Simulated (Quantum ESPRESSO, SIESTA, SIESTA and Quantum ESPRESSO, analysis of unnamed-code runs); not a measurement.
## SiC (F-43m):V_Si, a ladder of methods on one cell (SIESTA and Quantum ESPRESSO)

Question: at which Fermi levels does V_Si in SiC (F-43m) change its charge, and how much of the answer depends on the basis and the program? The model is a cell of 54 host atoms with 1 Si taken out and 1 V put in.

Method: SIESTA numerical-orbital DFT, PBEsol, DZP basis, PseudoDojo 0.4.1 potentials converted to PSML; charged supercells in a uniform background, point-charge correction with alignment at far sites, in SIESTA and Quantum ESPRESSO.

The experiments to compare with:

“Insight into the structural, elastic and electronic properties of a new orthorhombic 6O-SiC polytype” (2020, pmc:7200658) quotes from earlier work for SiC, cubic 3C zincblende (literature value): band gap (indirect gap) 2.4 eV [literature value; measurement temperature and method not stated].

**1. Set-up**

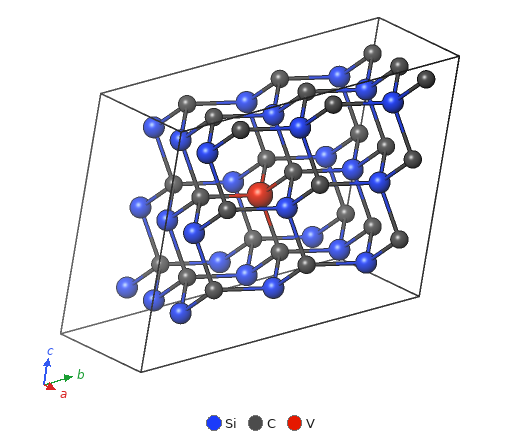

The starting structure, seen slightly off an axis (silicon blue, carbon dark grey, vanadium red).

The cell holds 54 atoms: 26 Si, 27 C and 1 V. Its edges and angles: a = 9.283 Å, b = 9.283 Å, c = 9.283 Å, α = 60.0°, β = 60.0°, γ = 60.0°. It derives from SiC (space group F-43m). Nearest the centre at fractional (0.333, 0.667, 0.667): V35 at 0.00 Å, C36 at 1.89 Å, C18 at 1.89 Å, C30 at 1.89 Å, C34 at 1.89 Å, Si25 at 3.09 Å, Si13 at 3.09 Å, Si21 at 3.09 Å.

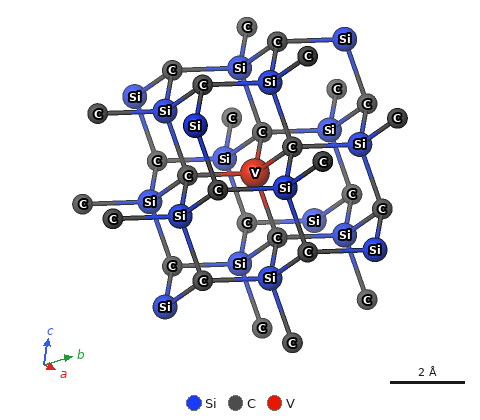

The atoms within 5 Å of the centre.

Coordinates:

```
CELL_PARAMETERS angstrom
0.00000 6.56441 6.56441
6.56441 0.00000 6.56441
6.56441 6.56441 0.00000
ATOMIC_POSITIONS crystal
Si 0.00000 0.00000 0.00000
C 0.08333 0.08333 0.08333
Si 0.00000 0.00000 0.33333
C 0.08333 0.08333 0.41667
Si 0.00000 0.00000 0.66667
C 0.08333 0.08333 0.75000
Si 0.00000 0.33333 0.00000
C 0.08333 0.41667 0.08333
Si 0.00000 0.33333 0.33333
C 0.08333 0.41667 0.41667
Si 0.00000 0.33333 0.66667
C 0.08333 0.41667 0.75000
Si 0.00000 0.66667 0.00000
C 0.08333 0.75000 0.08333
Si 0.00000 0.66667 0.33333
C 0.08333 0.75000 0.41667
Si 0.00000 0.66667 0.66667
C 0.08333 0.75000 0.75000
Si 0.33333 0.00000 0.00000
C 0.41667 0.08333 0.08333
Si 0.33333 0.00000 0.33333
C 0.41667 0.08333 0.41667
Si 0.33333 0.00000 0.66667
C 0.41667 0.08333 0.75000
Si 0.33333 0.33333 0.00000
C 0.41667 0.41667 0.08333
Si 0.33333 0.33333 0.33333
C 0.41667 0.41667 0.41667
Si 0.33333 0.33333 0.66667
C 0.41667 0.41667 0.75000
Si 0.33333 0.66667 0.00000
C 0.41667 0.75000 0.08333
Si 0.33333 0.66667 0.33333
C 0.41667 0.75000 0.41667
V 0.33333 0.66667 0.66667
C 0.41667 0.75000 0.75000
Si 0.66667 0.00000 0.00000
C 0.75000 0.08333 0.08333
Si 0.66667 0.00000 0.33333
C 0.75000 0.08333 0.41667
Si 0.66667 0.00000 0.66667
C 0.75000 0.08333 0.75000
Si 0.66667 0.33333 0.00000
C 0.75000 0.41667 0.08333
Si 0.66667 0.33333 0.33333
C 0.75000 0.41667 0.41667
Si 0.66667 0.33333 0.66667
C 0.75000 0.41667 0.75000
Si 0.66667 0.66667 0.00000
C 0.75000 0.75000 0.08333
Si 0.66667 0.66667 0.33333
C 0.75000 0.75000 0.41667
Si 0.66667 0.66667 0.66667
C 0.75000 0.75000 0.75000
```

Known beforehand: the electronic dielectric constant, 7.10, and the static one, 10.43, from a response run on this crystal (DFPT, PBEsol, Quantum ESPRESSO) at that run's own cell.

The cell's shortest repeat is 9.3 Å.

The primitive cell was relaxed at this level beforehand, to 20.95 Å³.

The defect-free supercell was relaxed beforehand, from displaced atoms: they ended at most 0.01 Å from the sites they started about, so the symmetric structure holds.

**2. Band edges**

Levels are counted from the valence top, which comes from the unit cell, dense mesh; the energy of the host comes from the defect-free supercell at the defects' own k-points, so that the host's part of the sampling error cancels.

host.fdf

```
SystemName                      SiC
SystemLabel                     host
NumberOfSpecies                 2
NumberOfAtoms                   2
%block ChemicalSpeciesLabel
  1   14 Si
  2    6 C
%endblock ChemicalSpeciesLabel
LatticeConstant                 1.0 Ang
%block LatticeVectors
     0.000001000     2.188136000     2.188136000
     2.188136000     0.000001000     2.188136000
     2.188136000     2.188136000     0.000001000
%endblock LatticeVectors
AtomicCoordinatesFormat         Fractional
%block AtomicCoordinatesAndAtomicSpecies
     0.000003199     0.000003199     0.000003199  1
     0.249996972     0.249996972     0.249996972  2
%endblock AtomicCoordinatesAndAtomicSpecies
%block kgrid.MonkhorstPack
   12   0   0  0.00
    0  12   0  0.00
    0   0  12  0.00
%endblock kgrid.MonkhorstPack
XC.Functional                   GGA
XC.Authors                      PBEsol
PAO.BasisSize                   DZP
PAO.EnergyShift                 0.005 Ry
Mesh.Cutoff                     300 Ry
OccupationFunction              FD
ElectronicTemperature           0.01 eV
MaxSCFIterations                150
SCF.MustConverge                true
SCF.Mixer.Method                Pulay
SCF.Mixer.Weight                0.2
SCF.Mixer.History               10
SCF.DM.Tolerance                1.0e-4
SCF.H.Tolerance                 1.0e-3 eV
WriteForces                     true
Charge.Mulliken                 end
```

The run is started by

```bash
> OMP_NUM_THREADS=1 siesta host.fdf > host.out
```

What it wrote:

```text
Version         : 5.4.2

                           ***********************
                           *  WELCOME TO SIESTA  *
                           ***********************

[...]
reinit: Reading from file host.fdf

reinit: -----------------------------------------------------------------------
reinit: System Name: SiC
reinit: -----------------------------------------------------------------------
reinit: System Label: host
reinit: -----------------------------------------------------------------------

initatom: Reading input for the pseudopotentials and atomic orbitals ----------
Species number:   1 Atomic number:   14 Label: Si
Species number:   2 Atomic number:    6 Label: C

[... pseudopotential checks and orbital generation ...]

prinput: Basis input

PAO.BasisType split

%block ChemicalSpeciesLabel
    1   14 Si                      # Species index, atomic number, species label
    2    6 C                       # Species index, atomic number, species label
%endblock ChemicalSpeciesLabel

%block PAO.Basis                 # Define Basis set
# WARNING: This information might be incomplete!
[...]
(Free)E + p*V (eV/cell)     -278.7432
Target enthalpy (eV/cell)     -278.7457
[...]
siesta: Final energy (eV):
siesta:  Band Struct. =    -101.151306
siesta:       Kinetic =     156.951378
siesta:       Hartree =      31.268314
siesta:         Exch. =     -90.540145
siesta:         Corr. =     -11.300426
siesta:   Exch.-corr. =    -101.840571
siesta:  Ion-electron =    -210.155603
siesta:       Ion-ion =    -154.969201
siesta:         Total =    -278.745682
siesta:         Fermi =      -6.333765
[...]
siesta: Stress tensor (static) (eV/Ang**3):
siesta:    -0.000116   -0.000014   -0.000014
siesta:    -0.000014   -0.000116   -0.000014
siesta:    -0.000014   -0.000014   -0.000116
[...]
siesta: Cell volume =         20.953310 Ang**3
[...]
siesta: Pressure (static):
siesta:                Solid            Molecule  Units
siesta:           0.00000127          0.00000094  Ry/Bohr**3
siesta:           0.00011615          0.00008588  eV/Ang**3
siesta:           0.18609308          0.13758814  kBar
[...]
mulliken: Qtot =        8.000

Mulliken Atomic Populations:
Atom #   charge [q] valence [e]  Species
     1    -0.114310    4.114310  Si
     2     0.114310    3.885690  C
 Total     0.000000

Job completed
```

The job ended after 22 s (1 MPI rank of Arm Neoverse V2, shared host; peak memory 0.2 GiB).

The gap at this level is 1.23 eV.

Test of the sampling: at one point at (¼, ¼, ¼) the host's energy lies 128 meV an atom above its value on the primitive cell's dense mesh, too far, so all defect runs take a 2×2×2 mesh.

[end of part 1 of 3]

[Logs are printed without paths, hosts, clocks, repeated set-up lines and the standing remarks that a program may print on its own settings, such as how far it seeks lower states.]

[Hosts, paths, dates, database ids (printed as entryN), source tags and the programs' standing remarks are cut or masked in the printed files.]

[For some hosts the program warned that the k-mesh of the response run may be too coarse for force constants and the static dielectric constant; such warnings are not shown here.]

[Charge tables in the logs are Mulliken or Hirshfeld populations, whose sizes and signs can differ; where basis functions stand at a vacancy, SIESTA counts their charge against the missing atom's valence.]

[In relaxation paths of CP2K, step 0 can be the structure after the first move, since the trajectory file begins there, and the last row can be the final structure solved once more.]

[This study's Quantum ESPRESSO runs used version 7.5.]
